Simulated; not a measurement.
# Quasiparticle gap of LiGaO2 (Pna2_1), part 2 of 3

Aim: the quasiparticle gap of LiGaO2 (Pna2_1), starting from LDA.

LDA, then G0W0 on it, plane waves, PAW. Known limits of the many-body steps: finite bands, screening cutoff and k mesh; no spin-orbit coupling in G0W0; d shells not analysed.

So far. Step 2 (The LDA band structure): Over mesh and path the gap is 3.365 eV, direct, at k = Γ.

## (3) One-shot GW

G0W0 replaces the xc potential by a self-energy built once from the orbitals of the start. Levels are corrected in the window of bands that the input names, at points of the mesh.

This step: G0W0 on LDA, plane waves, PAW; PAW set soft_1.

input.yaml

```yaml
crystal:
  lattice:
    - [5.395, 0.0, 0.0]
    - [0.0, 6.367, 0.0]
    - [0.0, 0.0, 5.005]
  atoms:
    - { symbol: Li, position: [0.418, 0.128, 0.51] }
    - { symbol: Li, position: [0.582, 0.872, 0.01] }
    - { symbol: Li, position: [0.082, 0.628, 0.01] }
    - { symbol: Li, position: [0.918, 0.372, 0.51] }
    - { symbol: Ga, position: [0.08226, 0.12627, 0.0] }
    - { symbol: Ga, position: [0.91774, 0.87373, 0.5] }
    - { symbol: Ga, position: [0.41774, 0.62627, 0.5] }
    - { symbol: Ga, position: [0.58226, 0.37373, 0.0] }
    - { symbol: O, position: [0.0682, 0.1117, 0.3695] }
    - { symbol: O, position: [0.9318, 0.8883, 0.8695] }
    - { symbol: O, position: [0.4318, 0.6117, 0.8695] }
    - { symbol: O, position: [0.5682, 0.3883, 0.3695] }
    - { symbol: O, position: [0.4069, 0.1376, 0.8937] }
    - { symbol: O, position: [0.5931, 0.8624, 0.3937] }
    - { symbol: O, position: [0.0931, 0.6376, 0.3937] }
    - { symbol: O, position: [0.9069, 0.3624, 0.8937] }
kpoints:
  mp_grid: { grid: [4, 2, 4] }
hamiltonian:
  xc: lda
  pseudopotentials: { kind: paw, paw: { folder: soft_1 }, xc_functional: pbe }
scf:
  occupations: { method: fixed }
gw:
  n_empty_bands: 942
  ecut_chi: 180.0
  qp_bands: [v4, c4]
  qp_kpoints: band_edges
  screening: { model: contour_deformation }
```

Launch:

```bash
$ dft run input.yaml --threads 3 --pin off --max-ram 92160MiB --backend cuda --events-out ev --progress --plain --runs-dir out --devices 1 --max-vram 13GiB
```

Numbers of over 12 decimals in the logs are rounded to 6 here.

The program printed:

```text
GPUs: using 1 of 1 available (devices: 1).
[...]
GPU FFT provider: cuFFT
GPU libraries: cuBLAS 13.8.2, cuFFT 12.4.0, cuSOLVER 12.3.4
Crystal: 16 atoms, lattice volume = 171.922 Å³
Basis set: ecut = 420 eV, 3371 PW (Γ)
Bands: 72, of which v1, the nominal top of the filled ones, is band 56 counted from 1 (55 counted from 0)
Symmetry: 4 space group operations
[...]
k-points: 18 of 32 (time reversal used)
[...]
GPU buffer pool allocated for 64800 grid points (all kernels)
[...]
SCF iter   1: F=—  HF=-20094.356357 eV  |F-HF|=—  |Δ(HF+E_count)|=         —  Δρ=1.14e-1  dr2=1.08e1  ethr=3.10e-3  ⟨swp⟩=4.8  Hψ=3938  notcnv=0  defer=241
[...]
SCF iter  10: F=-20090.020043 eV  HF=-20090.020043 eV  |F-HF|=1.46e-9  |Δ(HF+E_count)|=   6.40e-8  Δρ=2.23e-6  dr2=8.25e-9  ethr=8.93e-11  ⟨swp⟩=10.7  Hψ=4879  notcnv=0
SCF 1 converged in 10 iterations: F = -20090.020043 eV  dr2 = 8.25e-9
[...]
NSCF: frozen V_eff on 18 k-points
the band table was solved once the SCF had ended and its energy, with any forces and stress, was formed, with the checks that follow a solve (4756 applications of the Hamiltonian). They found nothing against the state; the energy, forces and stress were not computed again (output.eigenvalues in the input reference)
[...]
G₀W₀ screening: q 1/18
[... further progress lines ...]
SCF converged after 10 iterations
Free energy (F): -20090.020043 eV
[...]
Internal energy: -20090.020043 eV  (E = F + TS)
E sigma→0 (E₀):  -20090.020043 eV
Fermi energy:    4.344365 eV
[...]
--- Band table (eV; the first three rows and the last of 18) ---
  k-point 0: bands = [... 52 lower, 3.9018, 4.2866, 4.3185, 4.3444, 7.7086, 10.9211, 11.4029, 12.4035, ... 12 higher]
  k-point 1: bands = [... 52 lower, 3.9422, 3.9529, 4.1997, 4.2474, 8.4688, 10.6380, 11.1339, 12.1877, ... 12 higher]
  k-point 2: bands = [... 52 lower, 4.0221, 4.0221, 4.0809, 4.0809, 9.7794, 9.7794, 11.4784, 11.4784, ... 12 higher]
  k-point 17: bands = [... 52 lower, 3.8825, 3.8825, 3.8903, 3.8903, 11.0326, 11.0326, 11.1370, 11.1370, ... 12 higher]
--- G₀W₀: contour deformation, 6 samples at zero and on the imaginary axis and 2 off it, 32 q-points, 942 empty bands' worth ---
  eigenvalues of the whole cell's RPA ε∞ on this k-mesh (on a slab, of 1 + 4πα/V) = 3.1903, 3.2391, 3.2664; static W/v taken at q = 0 is 0.310684
  bands read: the sum over 998 bands ends inside a degenerate multiplet in 1 slot, whose members it reads at an even weight; the widest, k=14: bands 997 to 1000 (counted from 1) at 2/4 each
  gw.qp_kpoints: band_edges: 18 of 18 stored k-points solved, in 1 pass; an edge of the gap read off the rows below is read off those points alone
    ik  band        ε_KS         Σx   Σc(E_QP)       V_xc       Z   E_QP_lin       E_QP  E_QP is
     0    53      3.9018   -26.3944     4.6231   -20.5428  0.7575     2.6492     2.6733  root
     0    54      4.2866   -27.6494     4.3010   -22.2034  0.7649     3.1236     3.1417  root
     0    55      4.3185   -27.6376     4.2444   -22.2667  0.7658     3.1750     3.1920  root
     0    56      4.3444   -27.5823     4.2465   -22.2200  0.7657     3.2120     3.2286  root
     0    57      7.7086   -10.3739    -3.4706   -14.9772  0.8269     8.8511     8.8413  root
     0    58     10.9211   -11.3796    -4.3731   -17.3339  0.8103    12.5326    12.5022  root
     0    59     11.4029   -11.8116    -4.5254   -17.9752  0.8020    13.0776    13.0412  root
     0    60     12.4035    -7.6970    -4.2250   -13.2002  0.8230    13.7019    13.6815  root
     1    53      3.9422   -26.6246     4.5234   -20.8928  0.7596     2.7113     2.7338  root
     1    54      3.9529   -26.2905     4.5920   -20.4821  0.7580     2.7133     2.7365  root
     1    55      4.1997   -27.4874     4.3320   -21.9978  0.7642     3.0233     3.0420  root
     1    56      4.2474   -27.4959     4.2880   -22.0665  0.7650     3.0882     3.1061  root
     1    57      8.4688   -11.2261    -3.4860   -15.9154  0.8195     9.6842     9.6721  root
     1    58     10.6380   -10.8786    -4.3071   -16.7076  0.8124    12.1871    12.1598  root
     1    59     11.1339    -9.5396    -4.3048   -15.2763  0.8209    12.5894    12.5657  root
     1    60     12.1877    -7.7985    -4.2004   -13.2789  0.8234    13.4875    13.4676  root
     2    53      4.0221   -26.8740     4.4546   -21.2275  0.7613     2.8090     2.8301  root
     2    54      4.0221   -26.8740     4.4546   -21.2275  0.7613     2.8090     2.8301  root
     2    55      4.0809   -27.1114     4.3904   -21.5473  0.7627     2.8873     2.9073  root
     2    56      4.0809   -27.1114     4.3904   -21.5473  0.7627     2.8873     2.9073  root
     2    57      9.7794   -11.1059    -3.9434   -16.4343  0.8132    11.1850    11.1643  root
     2    58      9.7794   -11.1059    -3.9434   -16.4343  0.8132    11.1850    11.1643  root
     2    59     11.4784    -8.3990    -4.2106   -13.9340  0.8264    12.8224    12.8027  root
     2    60     11.4784    -8.3990    -4.2106   -13.9340  0.8264    12.8224    12.8027  root
     3    53      3.9347   -26.9029     4.3394   -21.3921  0.7631     2.7432     2.7633  root
     3    54      3.9347   -26.9029     4.3394   -21.3921  0.7631     2.7432     2.7633  root
     3    55      4.1478   -27.2150     4.3749   -21.6776  0.7631     2.9659     2.9853  root
     3    56      4.1478   -27.2150     4.3749   -21.6776  0.7631     2.9659     2.9853  root
     3    57      9.2024   -11.6555    -3.6768   -16.6526  0.8141    10.5388    10.5226  root
     3    58      9.2024   -11.6555    -3.6768   -16.6526  0.8141    10.5388    10.5226  root
     3    59     12.7185    -8.1136    -4.4068   -13.8744  0.8211    14.0952    14.0725  root
     3    60     12.7185    -8.1136    -4.4068   -13.8744  0.8211    14.0952    14.0725  root
     4    53      3.9162   -26.4787     4.4873   -20.7856  0.7600     2.6881     2.7104  root
     4    54      3.9162   -26.4787     4.4873   -20.7856  0.7600     2.6881     2.7104  root
     4    55      4.0300   -27.0057     4.4080   -21.4190  0.7623     2.8310     2.8514  root
     4    56      4.0300   -27.0057     4.4080   -21.4190  0.7623     2.8310     2.8514  root
     4    57      9.5698   -11.4206    -3.8164   -16.5993  0.8128    10.9507    10.9321  root
     4    58      9.5698   -11.4206    -3.8164   -16.5993  0.8128    10.9507    10.9321  root
     4    59     12.3952   -10.5061    -4.5671   -16.6280  0.8023    13.9852    13.9500  root
     4    60     12.3952   -10.5061    -4.5671   -16.6280  0.8023    13.9852    13.9500  root
[...]
16    57     10.3215   -10.8701    -4.1497   -16.4705  0.8112    11.7962    11.7721  root
    16    58     10.4089   -11.0743    -4.1397   -16.6752  0.8093    11.8948    11.8700  root
    16    59     11.1472   -10.2651    -4.1627   -15.8418  0.8122    12.5856    12.5611  root
    16    60     11.2679   -10.2573    -4.1741   -15.8448  0.8105    12.7064    12.6813  root
    17    53      3.8825   -25.9721     4.5994   -20.1462  0.7576     2.6320     2.6560  root
    17    54      3.8825   -25.9721     4.5994   -20.1462  0.7576     2.6320     2.6560  root
    17    55      3.8903   -26.2843     4.5065   -20.5706  0.7593     2.6605     2.6832  root
    17    56      3.8903   -26.2843     4.5065   -20.5706  0.7593     2.6605     2.6832  root
    17    57     11.0326   -10.5212    -4.2770   -16.2695  0.8092    12.5309    12.5040  root
    17    58     11.0326   -10.5212    -4.2770   -16.2695  0.8092    12.5309    12.5040  root
    17    59     11.1370   -10.5252    -4.2778   -16.2842  0.8080    12.6462    12.6183  root
    17    60     11.1370   -10.5252    -4.2778   -16.2842  0.8080    12.6462    12.6183  root
```

The job ended after 2.7 min (1 × NVIDIA H100 80GB HBM3 (shared by 6 runs) with 3 threads of AMD EPYC 7R13 (Zen 3), shared host; peak memory 4.9 GiB; 4.3 min of CPU time).

This step gave:

```
bands summed                                    : 998
RPA ε∞ on this mesh (eigenvalues)               : 3.190, 3.239, 3.266
plane waves in the screening matrix             : 929
q-points in the mesh                            : 32
G0W0 gap over the corrected points              : 5.613 eV
k of the valence top                            : 0, 0, 0
k of the conduction bottom                      : 0, 0, 0
starting gap on the mesh                        : 3.364 eV
Z at the valence top                            : 0.7657
Z at the conduction bottom                      : 0.8269
least direct G0W0 gap over the corrected points : 5.613 eV
```

Over all 18 irreducible mesh points the G0W0 gap is 5.613 eV, direct, at k = Γ. The LDA gap of this run on the mesh is 3.364 eV. The two states that bound the G0W0 gap lie that far apart at the start, so the correction of the gap is 5.613 − 3.364 = +2.249 eV. The start of this run differs from the step before in mesh (4×4×6 and 4×2×4).

Labels follow the order of the start: v1 is the top filled band, c1 the lowest empty one; levels that stay degenerate share a row, the window can cut a multiplet, doubted levels are not marked in this list, bands outside the window were not corrected, and the list may be a part of the corrected levels. Levels before and after the correction, in eV, zero at the valence-band top of each column:

```
           conduction bottom  valence top
Kohn-Sham               3.36         0.00
     G0W0               5.61         0.00
```

```csv
,level,occupation,energy (eV)
Kohn-Sham,Γ v4,2,-0.443
Kohn-Sham,Γ v3,2,-0.058
Kohn-Sham,Γ v2,2,-0.026
Kohn-Sham,Γ v1,2,0.000
Kohn-Sham,Γ c1,0,3.364
Kohn-Sham,Γ c2,0,6.577
Kohn-Sham,Γ c3,0,7.059
Kohn-Sham,Γ c4,0,8.059
G0W0,Γ v4,2,-0.555
G0W0,Γ v3,2,-0.087
G0W0,Γ v2,2,-0.037
G0W0,Γ v1,2,0.000
G0W0,Γ c1,0,5.613
G0W0,Γ c2,0,9.274
G0W0,Γ c3,0,9.813
G0W0,Γ c4,0,10.453
```

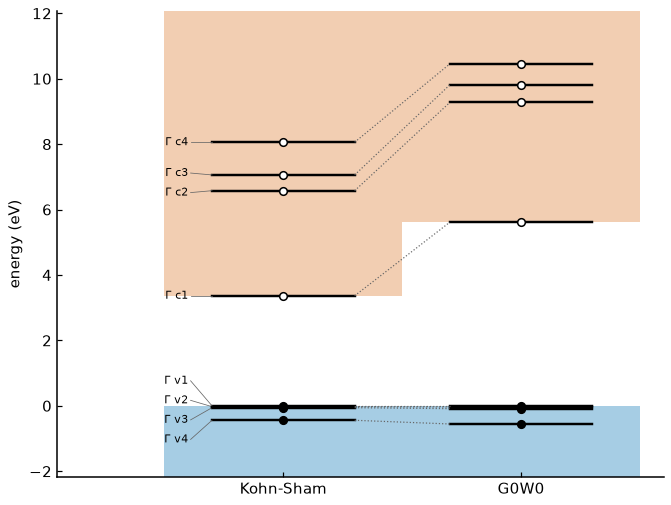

Levels before and after the correction. Shaded: valence and conduction bands. Filled marks are occupied levels, open marks empty ones.

The parts of the quasiparticle energy for the two states that bound the G0W0 gap, in eV on the run's own scale (QP = start + Σx + Σc − Vxc, with Σc at the quasiparticle energy):

```csv
edge,k,band,start,Σx,Σc,Vxc,Z,QP
valence top,Γ,56,4.344,−27.582,4.247,−22.220,0.766,3.229
conduction bottom,Γ,57,7.709,−10.374,−3.471,−14.977,0.827,8.841
```

(Part 2 of 3 ends here.)

[Paths, hosts, dates, memory and timing lines, banners, echoed tables and standing remarks are left out of the program output.]

[Logs are printed without paths, hosts, clocks, repeated set-up lines and the standing remarks that a program may print on its own settings, such as how far it seeks lower states.]

[Runs of the session that timed out or met a known fault of the program may be left out.]

[Cells called generated may have been cut or substituted from an entry of the Crystallography Open Database or the Materials Project.]

[Hosts, paths, dates, database ids (printed as entryN), source tags and the programs' standing remarks are cut or masked in the printed files.]

[Where an RPA ε∞ is given, it is that of the G0W0 mesh and is not shown converged in it. Names of k-points follow the symmetry that the program found, which can be lower than the space group named. Band edges on a path are those of the sampled points; other points can move an edge, and change direct to indirect where valleys lie close.]

[Hybrid gaps are those of their k-mesh and are not shown converged in it.]
